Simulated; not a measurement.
# ZrPbO3: energy over two strains

A grid of calculations on ZrPbO3 (Pm-3m, No. 221; 5 atoms in the cell), to see where the energy is lowest and how it rises around there.

Method: DFT PBEsol, scalar-relativistic, plane waves, PAW.

## (1) The starting structure

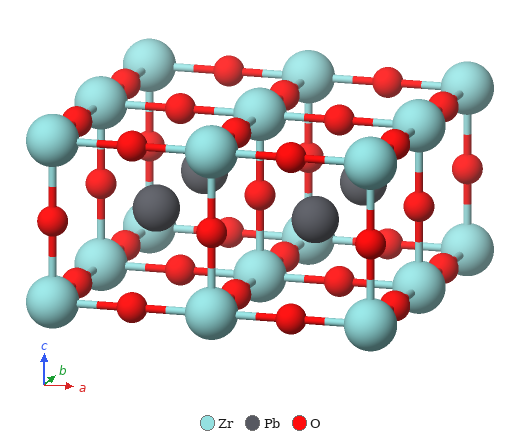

The starting structure, seen slightly off an axis (zirconium light teal, lead dark grey, oxygen red). 2×2×1 cells are drawn. Atoms on the faces are drawn again on the opposite ones.

Coordinates:

```
Zr Pb O
1.0
     4.20893    0.00000    0.00000
     0.00000    4.20893    0.00000
     0.00000    0.00000    4.20893
Zr Pb O
1 1 3
Direct
  0.00000 0.00000 0.00000
  0.50000 0.50000 0.50000
  0.50000 0.00000 0.00000
  0.00000 0.00000 0.50000
  0.00000 0.50000 0.00000
```

Source of the structure: the Materials Project (structure only).

## (2) Probe: one point at the start

The input, input.yaml:

```yaml
crystal:
  lattice:
    - [4.208933, 0.0, 0.0]
    - [0.0, 4.208933, 0.0]
    - [0.0, 0.0, 4.208933]
  atoms:
    - { symbol: Zr, position: [0.0, 0.0, 0.0] }
    - { symbol: Pb, position: [0.5, 0.5, 0.5] }
    - { symbol: O, position: [0.5, 0.0, 0.0] }
    - { symbol: O, position: [0.0, 0.0, 0.5] }
    - { symbol: O, position: [0.0, 0.5, 0.0] }
basis:
  ecutwfc: 520.0
kpoints:
  mp_grid: { grid: [4, 4, 4] }
hamiltonian:
  xc: pbesol
  pseudopotentials: { kind: paw }
scf:
  occupations: { method: gaussian, width: 0.1 }
output:
  forces: true
  stress: true
  eigenvalues: true
```

The run is started by

```console
> dft run input.yaml --threads 1 --pin off --max-ram 2048MiB --backend cpu --events-out ev --progress --plain --runs-dir out
```

Log (excerpt; [...] marks lines left out):

```text
[...]
SCF converged after 6 iterations
Free energy (F): -17570.732207 eV
[...]
E sigma→0 (E₀):  -17570.732207 eV
Fermi energy:    10.053326 eV
[...]
--- Forces (eV/Å), atoms counted from 1 ---
  atom   1  Zr     0.00000000     0.00000000    -0.00000000
  atom   2  Pb     0.00000000     0.00000000     0.00000000
  atom   3  O      0.00000000    -0.00000000     0.00000000
  atom   4  O      0.00000000    -0.00000000     0.00000000
  atom   5  O      0.00000000     0.00000000     0.00000000
[...]
--- Stress (GPa, compression-positive) ---
       -7.371960       0.000000       0.000000
        0.000000      -7.371960      -0.000000
        0.000000       0.000000      -7.371960
  P = ⅓ Tr σ = -7.3720 GPa (-73.720 kbar)
--- Band table (eV; the first three rows and the last of 10) ---
  k-point 0: bands = ["-38.0866", "-16.2603", "-16.2603", "-16.2603", "-7.6267", "-7.2807", "-7.2807", "-6.8253", "-6.8253", "-6.8253", "-6.6180", "-6.6180", "2.6134", "6.4783", "6.4783", "6.4783", "7.9975", "7.9975", "7.9975", "8.4949", "8.4949", "8.4949", "12.4963", "12.4963", [...]
[...]
```

Wall time 3.7 s (1 thread of Arm Neoverse N1, shared host); peak memory 0.35 GiB.

Read-out: pressure -7.4 GPa, largest force 0.00 eV/Å, gap on this mesh 2.19 eV. By this gap the next run takes a mesh of 6×6×6 and a smearing of 0.02 eV.

(Continued in part 2 of 4.)
